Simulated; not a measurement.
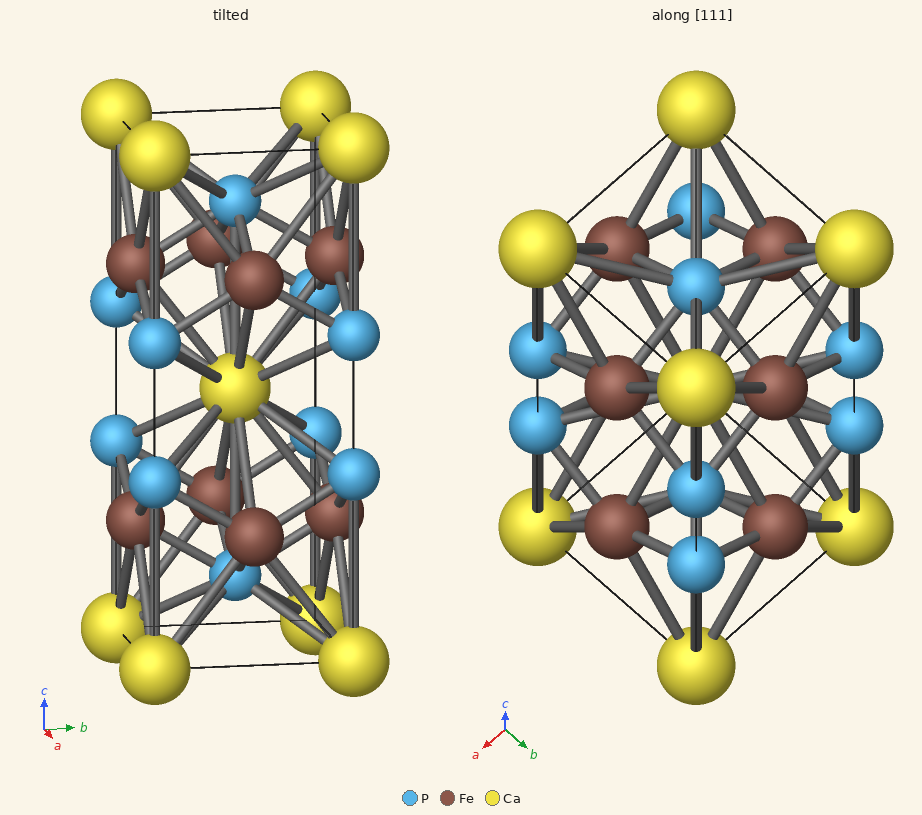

Drawn in the ball-and-stick manner and seen slightly off an axis and along [111]. Lines trace the edges of the conventional unit cell. Cell: a = 3.855 Å, b = 3.855 Å, c = 9.985 Å, α = 90.00°, β = 90.00°, γ = 90.00°.

What does the picture show?

- Formula: CaFe2P2.
- The structure has I4/mmm (No. 139) symmetry and a body-centred tetragonal lattice.
- Type of structure: ThCr₂Si₂ type.
- In the cell are 2 Ca, 4 Fe, 4 P, which makes 2 formula units.

The initial geometry was a structure as deposited in the Crystallography Open Database. Earlier steps of the study may have refined or changed the cell and positions. It was set up as input for a calculation with the program.

Cost: the run behind this (10 atoms in its input) was stopped at its time limit after 15 min of wall time on 4 threads of Arm Neoverse V1, with a peak memory of 2.6 GiB. The host was shared, and the program was a development build.
